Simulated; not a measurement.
# Run report: NaZnHO, single-point calculation

The run: single-point calculation of NaZnHO. Method and program: RKS PBE-D4/def2-TZVPP.

The geometry comes from this level: PBE0-D4/def2-TZVP.

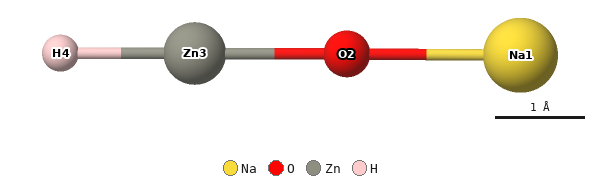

**Figure 1.** The structure (ball-and-stick view, seen on its broad side; atoms are numbered from 1 in the order of the input). Sticks mark near contacts.

Input file
```yaml
crystal:
  periodic: [false, false, false]
  atoms:
    - {symbol: Na, position_ang: [-1.449660, 0.481887, 2.259435]}
    - {symbol: O, position_ang: [-0.399851, 0.128608, 0.624891]}
    - {symbol: Zn, position_ang: [0.519095, -0.172280, -0.809165]}
    - {symbol: H, position_ang: [1.330415, -0.438216, -2.075162]}
basis:
  gaussian: {orbitals: def2-TZVPP}
hamiltonian: {xc: pbe, dispersion: d4}
```

Hardware: 2 threads of Arm Neoverse V2, 23 GiB of memory available, shared host.

Run as:
```bash
dft run in.yaml --threads 2 --pin off --events-out ev --progress --plain --max-ram 4352MiB
```

Output
```
Functional definition: PBE
  name "PBE"
  cite "Perdew, Burke & Ernzerhof, Phys. Rev. Lett. 77, 3865 (1996) doi:10.1103/PhysRevLett.77.3865"
  parent pbe
  parameter kappa = 0.804
  parameter beta = 0.06672455060314922
  exchange = pbe_x(kappa = kappa, mu = beta*pi^2/3)
  correlation = pbe_c(beta = beta)
986 factors; their error is unknown
mean field evaluation 1: about -54871.8136 eV, gradient 1.0e2 eV
mean field evaluation 2: about -54656.6384 eV, gradient 2.4e2 eV
mean field evaluation 4: about -54886.2411 eV, gradient 5.0e1 eV
mean field evaluation 8: about -54888.2841 eV, gradient 2.3e-1 eV
mean field evaluation 16: about -54888.2672 eV, gradient 2.6e-5 eV
mean field -54888.26724455 eV, -2017.1066166335 hartree, gradient 2.6e-5 eV, S^2 0.000000; 0 other end points of the search recorded, 0 dependent functions left out
reference -54888.26730407 eV, -2017.1066188209 hartree; 25, 25 occupied and 116, 116 virtual orbitals, 986 factors
Total energy: -54888.32693775 eV, -2017.1088103180 hartree
```

Results in brief

```tsv
quantity	value
outcome	converged
total energy	−54888.3269 eV
mean-field energy	−54888.2673 eV
dispersion energy	−0.0596 eV
SCF solution under orbital rotations	stable
wall time	1.4 s (CPU time 2.6 s)
peak memory	0.17 GiB
```
